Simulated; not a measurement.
## Single-point calculation of Pt$_{17}$AsSe$_{36}$ (part 1 of 2)

- system: Pt$_{17}$AsSe$_{36}$ (defect cell, 54 atoms in the cell)
- method: DFT PBE, scalar-relativistic, plane waves, PAW, spin-polarised

The structure derives from an entry of the Crystallography Open Database.

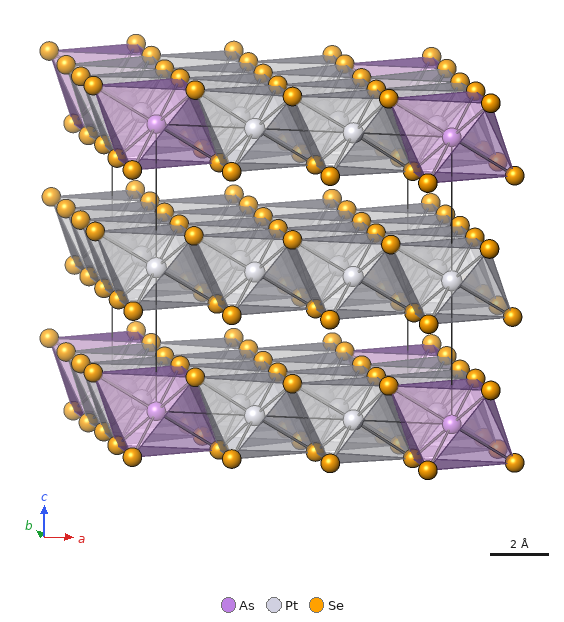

Fig. 1: The input geometry (polyhedral view of the cell of the calculation, seen at an oblique angle; polyhedra are completed across the faces of the cell). An atom can appear more than once, as a periodic image.

The input
```yaml
crystal:
  lattice:
    - [11.172, 0.0, 0.0]
    - [-5.586, 9.675236, 0.0]
    - [0.0, 0.0, 10.124]
  atoms:
    - { symbol: As, position: [-1.39173e-05, 4.3412e-05, -0.0001003787] }
    - { symbol: Pt, position: [-4.50237e-05, -9.264e-07, 0.4998724563] }
    - { symbol: Pt, position: [-1.87023e-05, 0.3331799481, -9.87312e-05] }
    - { symbol: Pt, position: [-4.45212e-05, 0.3335502029, 0.4998714131] }
    - { symbol: Pt, position: [-1.57499e-05, 0.6668966352, -0.0001019547] }
    - { symbol: Pt, position: [-4.52588e-05, 0.6664471452, 0.4998816598] }
    - { symbol: Pt, position: [0.3331236772, 3.86099e-05, -0.0001044048] }
    - { symbol: Pt, position: [0.3335059947, -1.6289e-06, 0.4998705169] }
    - { symbol: Pt, position: [0.3331273323, 0.3331841582, -9.38447e-05] }
    - { symbol: Pt, position: [0.3335046383, 0.333549012, 0.4998743848] }
    - { symbol: Pt, position: [0.3333148043, 0.6667063878, -0.0003602848] }
    - { symbol: Pt, position: [0.3332866828, 0.6666648634, 0.5028391499] }
    - { symbol: Pt, position: [0.6668394496, 3.5418e-05, -8.95156e-05] }
    - { symbol: Pt, position: [0.6664023356, -4.579e-07, 0.4998737796] }
    - { symbol: Pt, position: [0.6666445256, 0.3333684915, 0.0001735541] }
    - { symbol: Pt, position: [0.6666211862, 0.3333323123, 0.4969071563] }
    - { symbol: Pt, position: [0.6668391505, 0.6668932242, -0.0001060717] }
    - { symbol: Pt, position: [0.6664029634, 0.6664480487, 0.4998723802] }
    - { symbol: Se, position: [0.1150554971, 0.230185329, 0.1372272483] }
    - { symbol: Se, position: [0.1111672609, 0.2224254355, 0.6291812287] }
    - { symbol: Se, position: [0.1108019821, 0.5554477667, 0.1294805028] }
    - { symbol: Se, position: [0.1104997225, 0.555270393, 0.6302539597] }
    - { symbol: Se, position: [0.1150510962, 0.8849683644, 0.137217366] }
    - { symbol: Se, position: [0.111169139, 0.8887870621, 0.6291785938] }
    - { symbol: Se, position: [0.4443257482, 0.2222074463, 0.1292188574] }
    - { symbol: Se, position: [0.4453313985, 0.2226868122, 0.6287947733] }
    - { symbol: Se, position: [0.4445734434, 0.5554522901, 0.1294810813] }
    - { symbol: Se, position: [0.4446822707, 0.5552717975, 0.6302530321] }
    - { symbol: Se, position: [0.4445651778, 0.8892143036, 0.1294827078] }
    - { symbol: Se, position: [0.4446837506, 0.8894565542, 0.6302526605] }
    - { symbol: Se, position: [0.7778069385, 0.2222102175, 0.1292185539] }
    - { symbol: Se, position: [0.7772679179, 0.2226886977, 0.6287933416] }
    - { symbol: Se, position: [0.7778083091, 0.555691062, 0.1292143692] }
    - { symbol: Se, position: [0.7772656875, 0.5546232335, 0.6287954451] }
    - { symbol: Se, position: [0.7698452103, 0.8849616409, 0.1372219753] }
    - { symbol: Se, position: [0.7775290088, 0.8887870605, 0.6291767511] }
    - { symbol: Se, position: [0.222384687, 0.111214032, 0.3705686014] }
    - { symbol: Se, position: [0.2301345314, 0.1151181483, 0.8625774146] }
    - { symbol: Se, position: [0.2226428638, 0.4453745244, 0.3709521728] }
    - { symbol: Se, position: [0.2221574671, 0.4443894489, 0.8705905721] }
    - { symbol: Se, position: [0.2226396835, 0.7773114617, 0.3709549067] }
    - { symbol: Se, position: [0.2221577351, 0.777860847, 0.8705842408] }
    - { symbol: Se, position: [0.5552270773, 0.1105450981, 0.3694912802] }
    - { symbol: Se, position: [0.5553950683, 0.1108593308, 0.870332045] }
    - { symbol: Se, position: [0.555227258, 0.4447281342, 0.3694913977] }
    - { symbol: Se, position: [0.5553905218, 0.4446195796, 0.8703303081] }
    - { symbol: Se, position: [0.5545795997, 0.7773132309, 0.3709535112] }
    - { symbol: Se, position: [0.5556298516, 0.7778629576, 0.8705871364] }
    - { symbol: Se, position: [0.8887398011, 0.1112141141, 0.3705689401] }
    - { symbol: Se, position: [0.8849058122, 0.1151076803, 0.8625813352] }
    - { symbol: Se, position: [0.8894130967, 0.444730258, 0.3694912492] }
    - { symbol: Se, position: [0.8891536289, 0.4446232585, 0.8703320911] }
    - { symbol: Se, position: [0.8887414002, 0.7775700643, 0.370572222] }
    - { symbol: Se, position: [0.8849123373, 0.7698955439, 0.8625750886] }
magnetization:
  spin_polarized: true
basis:
  ecutwfc: 420
  fft_grid_basis: typed
kpoints:
  mp_grid: { grid: [3, 3, 1] }
hamiltonian:
  xc: pbe
  pseudopotentials: { kind: paw }
scf:
  occupations: { method: gaussian, width: 0.05 }
  n_extra_bands: 20
output:
  forces: true
  stress: false
  eigenvalues: true
  bader: false
  write_density: false
  volumetric_format: npy
  populations: true
  band_densities:
    - { e_range: [-0.25, 0.25] }
    - { e_range: [-1.2, 0.0] }
    - { e_range: [0.0, 1.2] }
  dos:
    e_range: [-30, 8]
    de: 0.02
    method: { smearing: { sigma: 0.03, scheme: gaussian } }
    projected: { site_lists: { As: [As], Pt: [Pt], Se: [Se] } }
checkpoint:
  read: start.run
  write: ck
  compress: false
  write_wavefunctions: false
  write_every: 100000
```

Machine: 8 threads of Arm Neoverse V2, 24 GiB of memory available, shared host.

Launched with:
```bash
dft run input.yaml --threads 8 --pin off --max-ram 16384MiB --backend cpu --events-out ev --progress --plain --runs-dir out
```

Log
```
Warning: the atoms were moved onto the symmetric positions of the space group found under crystal.symmetry.tolerance 1.0e-5 (fractional; no operation is sought that the atoms, as they stand in a round, miss by more than twice it, and no atom is moved by as much as it), and the run uses the moved positions. Before a round's move an operation carried an atom to 1.78e-4 Å from where it should land, the largest such distance. Atom 6 (counting from 0) moved farthest, by 8.91e-5 Å; the longest move in fractions of the cell, of whichever atom, is 0.92 of the tolerance, in 1 round. To run the atoms as typed, lower crystal.symmetry.tolerance until the operations that they miss are no longer found, or set crystal.symmetry.detect: false (a key that needs symmetry detection or time reversal refuses this as the deck is read). The positions used, in the order of the run's atom list: position: [-1.9265673148141943e-5, 4.3412e-5, -0.0001003787]; position: [-4.143487314813874e-5, -9.264e-7, 0.4998724563]; position: [-2.190987314814744e-5, 0.33318205315000005, -9.628794999996069e-5]; position: [-4.104542314816667e-5, 0.33354960744999995, 0.49987289895]; position: [-2.1809773148169897e-5, 0.6668949297, -0.00010401320000001284]; position: [-4.105842314822055e-5, 0.66644759695, 0.49987702]; position: [0.33311885112685186, 3.701395e-5, -9.696020000003828e-5]; position: [0.3335106289268518, -1.0434000000167478e-6, 0.49987214825000004]; position: [0.33312201967685184, 0.33318205315000005, -9.628795000003931e-5]; position: [0.3335087095268518, 0.33354960744999995, 0.49987289895]; position: [0.33331222222685186, 0.6667063878, -0.0003602848]; position: [0.33329146002685184, 0.6666648634, 0.5028391499]; position: [0.6668362194768518, 3.701395e-5, -9.696019999996172e-5]; position: [0.6664063843268517, -1.043399999983252e-6, 0.49987214825000004]; position: [0.6666432740768518, 0.3333684915, 0.0001735541]; position: [0.6666251844768518, 0.3333323123, 0.4969071563]; position: [0.6668347961268518, 0.6668949297, -0.00010401319999998716]; position: [0.6664067120268519, 0.66644759695, 0.49987702]; position: [0.11505169282685186, 0.230185329, 0.1372272483]; position: [0.11117174607685189, 0.2224254355, 0.6291812287]; position: [0.11079944272685181, 0.5554500283999999, 0.12948079205000002]; position: [0.1105036529768519, 0.55527109525, 0.6302534959]; position: [0.11504279172685189, 0.88496500265, 0.13721967065000001]; position: [0.11117262367685192, 0.8887870613, 0.62917767245]; position: [0.4443235419268518, 0.22220883190000001, 0.12921870565]; position: [0.4453351174768518, 0.22268775494999998, 0.6287940574499999]; position: [0.44456864232685184, 0.5554500283999999, 0.12948079205000002]; position: [0.4446854989268519, 0.55527109525, 0.6302534959]; position: [0.44456618012685184, 0.8892143036, 0.1294827078]; position: [0.44468730542685186, 0.8894565542, 0.6302526605]; position: [0.7778033466268519, 0.22220883190000001, 0.12921870565]; position: [0.7772706941268519, 0.22268775494999998, 0.6287940574499999]; position: [0.7778045593268518, 0.555691062, 0.1292143692]; position: [0.7772706450768518, 0.5546232335, 0.6287954451]; position: [0.7698402675768518, 0.88496500265, 0.13721967065000001]; position: [0.7775324942768518, 0.8887870613, 0.62917767245]; position: [0.22238852832685188, 0.11121407305, 0.37056877075]; position: [0.23012722807685185, 0.11511291430000001, 0.8625793749]; position: [0.22264629052685186, 0.4453745244, 0.3709521728]; position: [0.22215375277685187, 0.4443894489, 0.8705905721]; position: [0.2226456856768519, 0.7773123463, 0.37095420895]; position: [0.22215444887685185, 0.7778619023, 0.8705856886]; position: [0.5552315773768518, 0.1105450981, 0.3694912802]; position: [0.5553886937268518, 0.1108593308, 0.870332045]; position: [0.5552312379768518, 0.4447291961, 0.36949132345]; position: [0.5553891040268518, 0.44462141904999997, 0.8703311996]; position: [0.5545847172768518, 0.7773123463, 0.37095420895]; position: [0.5556255100768518, 0.7778619023, 0.8705856886]; position: [0.8887436013768518, 0.11121407305, 0.37056877075]; position: [0.8849037428768518, 0.11511291430000001, 0.8625793749]; position: [0.8894160147768518, 0.4447291961, 0.36949132345]; position: [0.8891503716768518, 0.44462141904999997, 0.8703311996]; position: [0.8887440604768518, 0.7775700643, 0.370572222]; position: [0.8849068002768519, 0.7698955439, 0.8625750886];
Warning: checkpoint.read: spin seed differs: saved e1b580246bf7…, current fabeab18c3a5…; the loaded state replaces the seed-built initial guess (but the starting_ns of a DFT+U solve that opens without the state's occupation matrices), so the run may converge into the producing seed's basin, or, where the symmetry group that follows from this deck's starting moments and starting_ns does not hold the saved magnetisation, lose that magnetisation at its first build. Where atoms have moved since the state was saved, this difference can also decide whether moments are moved with them. A self-consistent run of this deck without the state starts from its starting moments and, under a DFT+U term, its starting_ns
scf.n_extra_bands = 20 over 449 filled bands (N_el = 897.0): the run solves 469 bands
Engine: dft, aarch64-unknown-linux-gnu
Pseudopotentials: kind: paw
Pseudopotential: As, paw, valence charge 15, recommended cutoff 420 eV (normal), As.paw
Pseudopotential: Pt, paw, valence charge 18, recommended cutoff 420 eV (normal), Pt.paw
Pseudopotential: Se, paw, valence charge 16, recommended cutoff 420 eV (normal), Se.paw
Functional definition: PBE
  parameter kappa = 0.804
  parameter beta = 0.06672455060314922
  exchange = pbe_x(kappa = kappa, mu = beta*pi^2/3)
  correlation = pbe_c(beta = beta)
Crystal: 54 atoms, lattice volume = 1094.321 Å³
Basis set: ecut = 420 eV, 21339 PW (Γ), exchange–correlation on 150×150×144 points (8 copies of the dense FFT grid, shifted against one another)
Bands: 469, of which v1, the nominal top of the filled ones, is band 449 counted from 1 (448 counted from 0)
Symmetry: 2 space group operations
Space group: Cm (ITA 8), of the structure as read, at distance tolerance 1.0e-4 Å
k-points: 4 of 9 (time reversal used)
Non-local potential: As, projectors of the file, l = 0: 2, l = 1: 2, l = 2: 3, l = 3: 1
Non-local potential: Pt, projectors of the file, l = 0: 3, l = 1: 2, l = 2: 2, l = 3: 1
Non-local potential: Se, projectors of the file, l = 0: 2, l = 1: 2, l = 2: 3, l = 3: 1
PAW form: soft (Blöchl's): semilocal exchange-correlation on the pseudo side does not see the compensation charge
PAW one-centre angular grid: As, 590 points (default); XC on 64 Gauss nodes
PAW one-centre angular grid: Pt, 590 points (default); XC on 64 Gauss nodes
PAW one-centre angular grid: Se, 590 points (default); XC on 64 Gauss nodes
Initial density: read from a saved state, or passed on in memory by an earlier SCF of this step, an earlier step, the calling program or the single point that the run made first
Stability of the state it starts from, as read at its close in the collinear treatment: not read negative (Ritz values of 1 − χ₀K, real part plus size of imaginary part, from 1.0 to 1.1, by its mixing steps under the symmetry group of the SCF that read it); its run was given moments
Initial wavefunctions: pseudopotential atomic-orbital guess
Functional: x = pbe(κ = 0.804, μ = 0.2195149727645171), c = pbe(β = 0.06672455060314922)
iter 1 solved again at ethr=7.08e-8 eV; its pass at ethr=3.10e-3 eV (dr2=6.35e-4 eV) is discarded
SCF iter   1: F=—  HF=-414653.068631 eV  |F-HF|=—  |Δ(HF+E_count)|=         —  Δρ=6.46e-7 (↑6.17e-7 ↓6.46e-7)  dr2=3.36e-8  dr2_m=1.16e-11  M=-0.000 μB ∫|m|=0.000 μB  β_m=0.30  ethr=7.08e-8  ⟨swp⟩=3.0  Hψ=23176  notcnv=0
eigensolver tolerance schedule: the retry pair's looser diagonalisation over-reported the residual by 18889.71 of it (diagonalisation noise at 0.76 of the residual, at the tolerance the schedule requests for it); recorded, not acted on — ethr = c·dr2/N_el stays at c = 1.0e-1
preconditioner: auto → Resta (q_TF=auto, 2.639 Å⁻¹)  ε∞=12.0  [insulator: Δε(μ)=0.103 eV  Ē_g=6.680 eV  σ=0.050 eV  W_gap=0.53  n_scr=332 (ndim 8)  ℏωp=22.2 eV  f_vac=0.028  D(μ)=21.68/eV (n_scr^D=132)  ε∞_Penn≈12.0]
spin=Collinear: Resta preconditioning applied to the charge; magnetization (m = ρ↑ − ρ↓) channel mixes plain (no charge-response kernel on spin).
SCF iter   2: F=—  HF=-414653.069884 eV  |F-HF|=—  |Δ(HF+E_count)|=   1.25e-3  Δρ=3.83e-7 (↑3.76e-7 ↓3.83e-7)  dr2=1.17e-8  dr2_m=1.18e-11  M=-0.000 μB ∫|m|=0.000 μB  β_m=0.38  ethr=3.75e-12  ⟨swp⟩=7.5  Hψ=17910  notcnv=0
SCF iter   3: F=-414653.069884 eV  HF=-414653.069884 eV  |F-HF|=1.28e-9  |Δ(HF+E_count)|=  6.98e-10  Δρ=2.21e-7 (↑2.14e-7 ↓2.21e-7)  dr2=3.77e-9  dr2_m=7.32e-12  M=-0.000 μB ∫|m|=0.000 μB  ethr=1.31e-12  ⟨swp⟩=1.0  Hψ=8818  notcnv=0
SCF 1 converged in 3 iterations: F = -414653.069884 eV  dr2 = 3.77e-9
  greatest PAW one-centre occupation: 1.000 electrons in one spin orbital (limit 2), on the Pt atom at site 1 (counted from 0), in its partial waves of l = 0
NSCF: frozen V_eff on 4 k-points
SCF converged after 3 iterations
Magnetization: -0.0000 μB (448.5000 up, 448.5000 down)
Absolute magnetization: 0.0000 μB (∫|ρ↑−ρ↓|, with the PAW one-centre terms)
Spin contamination: 0.0000 ħ² per cell (⟨S²⟩ above its minimum at these occupations)
Per-site moments (μB) at R_I (Å): [(-6.24848459962708e-7, 1.0828234084140829), (1.061884551161119e-8, 1.0390503206821102), (-5.814638712720819e-7, 1.038214766532258), (-4.5037781105822805e-7, 1.0387400869482386), (-5.826446389200212e-7, 1.0382106290839592), (-4.5234279078232434e-7, 1.0387459365525755), (-5.781182078915778e-7, 1.038207157531332), (-4.5325586316269645e-7, 1.0387441818317145), (-5.81463871308924e-7, 1.0382147665322576), (-4.5037781117882124e-7, 1.0387400869482386), (8.646858838032687e-8, 1.0381215830589985), (1.4197892639442898e-8, 1.0362077787444015), (-5.781182079958779e-7, 1.0382071575313319), (-4.5325586321409054e-7, 1.0387441818317145), (8.148897235856529e-8, 1.0381243240319116), (1.7932696884452376e-8, 1.0362090409196132), (-5.826446389720725e-7, 1.0382106290839594), (-4.523427908986315e-7, 1.0387459365525755), (-1.118018760755324e-6, 1.0426532154010553), (-2.409519959773543e-8, 1.0387540665038977), (1.5302031584551568e-7, 1.0391039015919963), (-1.6133207904416324e-7, 1.0362077787444015), (-1.1131978253701083e-6, 1.042651628907257), (-2.583568136777175e-8, 1.0387459365525755), (-1.0704584709895276e-7, 1.0381243240319116), (-1.1920048826264339e-7, 1.0391156950684208), (1.530203157970504e-7, 1.0391039015919967), (-1.613320792174434e-7, 1.0362077787444022), (1.4868277495389815e-7, 1.0391165494828676), (-1.6252410575331562e-7, 1.0362192989365462), (-1.0704584688621031e-7, 1.038124324031913), (-1.1920048802013054e-7, 1.0391156950684208), (-1.056375476895469e-7, 1.0381246162657165), (-1.199261200671448e-7, 1.0391098834825439), (-1.1131978252310867e-6, 1.042651628907257), (-2.5835681238718523e-8, 1.0387459365525755), (-2.253571826730422e-8, 1.0387400869482386), (-1.112273020729351e-6, 1.0426446274362753), (-1.184860612995714e-7, 1.039111593680477), (-1.016177159247959e-7, 1.0381234605469223), (-1.1692620456121843e-7, 1.0391030693458172), (-1.072893567619936e-7, 1.0381215830589985), (-1.6272012619351087e-7, 1.0362090409196132), (1.5422784066345192e-7, 1.0390970187519908), (-1.6380109471966727e-7, 1.0362213208579856), (1.546512715751267e-7, 1.0390908786039175), (-1.1692620435910237e-7, 1.0391030693458179), (-1.0728935646798231e-7, 1.038121583058999), (-2.253571830626849e-8, 1.0387400869482386), (-1.11227302083365e-6, 1.0426446274362762), (-1.638010946733502e-7, 1.0362213208579854), (1.5465127158937368e-7, 1.0390908786039177), (-2.3205523991034143e-8, 1.0387477134031557), (-1.1152452793838624e-6, 1.042652368482676)]
Free energy (F): -414653.069884 eV
Harris-Foulkes:  -414653.069884 eV  (|F-HF|=1.28e-9)
Internal energy: -414653.042789 eV  (E = F + TS)
E sigma→0 (E₀):  -414653.056336 eV
Entropy (-TS):   -0.027095 eV (-0.502 meV/atom)
Fermi energy:    13.090250 eV
--- Per-component energies (eV) ---
  E_band       = -17173.189660
  E_kinetic    = 15210.495804
  E_local      = -119392.705196  (includes V_loc(G=0)·N_el)
  E_nonlocal   = -18694.004388
  E_hartree    = 55660.193549
  E_xc         = -8290.667406
  E_vxc        = -8776.305185  (∫ρ·V_xc dr)
  E_paw        = -231384.375329  (= ΣΔE_a)
  E_vpaw       = 3158.963082  (= ΣTr[D̂ρ^β])
  E_aug_tail   = -0.018118  (compensation charges beyond the density's cutoff)
  E_ewald      = -107761.961705
  E_smearing   = -0.027095  (= −TS)
  E_closure    = 0.000000  (closes the sum)
  Σ components = -414653.069884   (vs F -414653.069884, Δ=0.00e0)
```

Time and hardware: the run behind this (54 atoms in its input, 3 SCF iterations) took 18 min of wall time on 8 threads of Arm Neoverse V2. The machine was shared, and the program was a development build.
